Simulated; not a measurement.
# Magnetic order in a calculation of MnFeGe

MnFeGe in the hexagonal space group P6₃/mmc. Collinear spins, PBEsol. Arrows show the moments; their direction in space is only a way to draw them. Other atoms are drawn small. Thin lines mark a cell that repeats in the calculation.

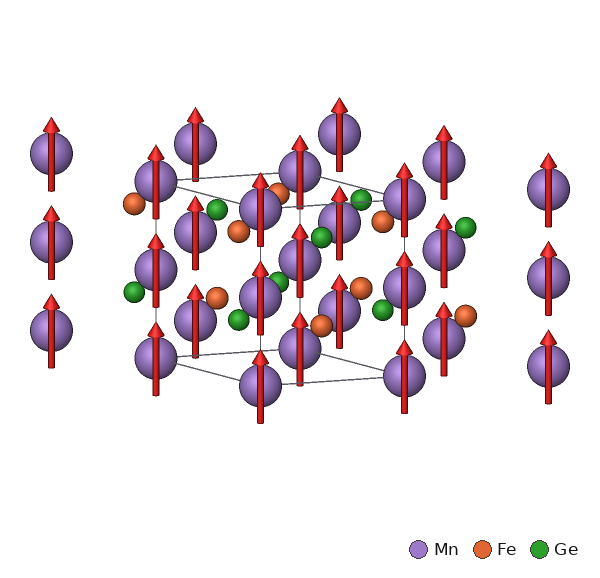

The Mn atoms carry 2.34 μB each, as the program attributes them to the atoms. Weaker moments, up to 0.53 μB on Fe, have no arrow. All Mn moments point the same way: the order is ferromagnetic. One run doesn't tell whether another order has a lower energy.

The run (SCF, PBEsol, spin-polarised, MnFeGe, 6 atoms, k-mesh 10×10×8, cutoff 420 eV) took 19 s on 4 threads of Arm Neoverse V2, shared host.
